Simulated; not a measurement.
# Bi on the S site in MgIn₂S₄: how the atoms around it move

Bi on the S site in MgIn₂S₄, a crystal with space group Fd3̄m: neutral, in a supercell of 56 atoms whose total spin moment was set to 1 μB. The atoms were relaxed with PBEsol.

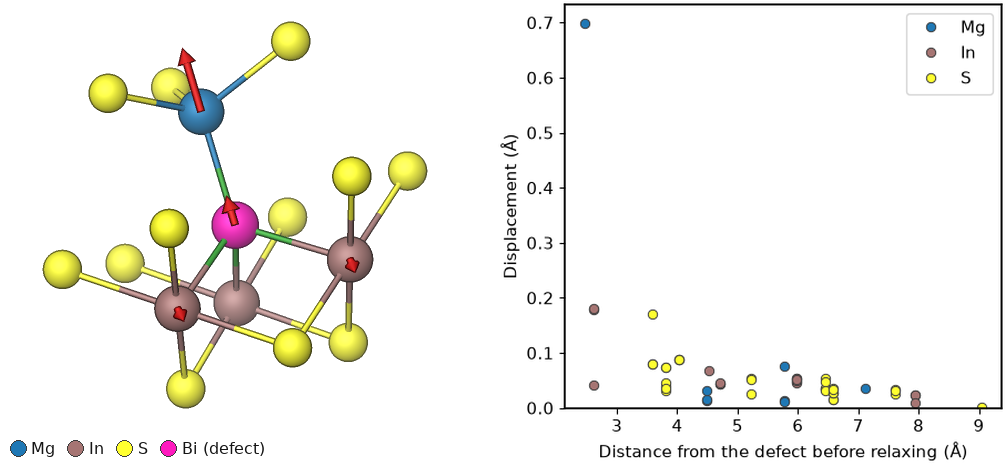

Left: the surroundings of the defect before relaxing, with arrows 2 times as long as the displacements. Right: how far each other atom moves.

The nearest neighbours of the Bi atom are one Mg and three In. Their distance from it grows from 2.58 to 2.89 Å on average. Bi itself leaves the site's centre by 0.33 Å. The largest displacement of another atom is 0.70 Å; beyond 5.4 Å, half the shortest distance between a defect and its periodic image, no atom moves by more than 0.08 Å.

Run time: 5.3 min on 4 threads of Arm Neoverse V1, shared host (relaxation of atoms, PBEsol, spin-polarised, Mg8In16BiS31, 56 atoms, k-mesh 1×1×1, cutoff 420 eV).
